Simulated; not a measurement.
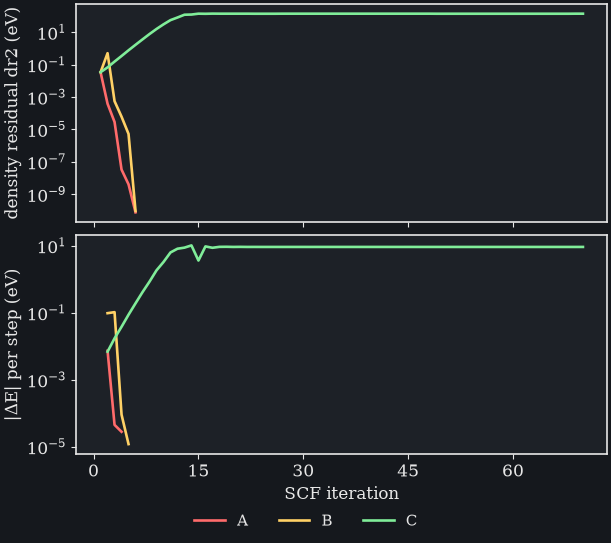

Convergence of one system under several settings.
The run: Ni (Fm-3m, 1 atom in the cell), by the program, DFT, LDA, PAW, plane waves, scalar-relativistic; cutoff 420 eV, 15×15×15 k-mesh, Fermi–Dirac smearing of 0.1 eV.
All start from atomic densities corrected by a trained network.

A: default SCF settings
B: Broyden, beta 1.0, history 4, no preconditioner
C: linear mixing, beta 0.5, no preconditioner

> How did each run end?

Run A converged in 6 iterations. Run B converged in 6 iterations. Run C stopped unconverged after 70 (the residual grew by about 4 orders of magnitude and ended in a two-step oscillation).

The converged runs agree in energy within 1 meV per atom.

Cost: 3 timed runs behind this (1 unconverged or failed) lasted 2.9 to 29 s of wall time each, on 2 threads of Intel Xeon at 2.5 GHz (Skylake/Cascade Lake). The hosts were shared, so the times are rough. The program was a development build.
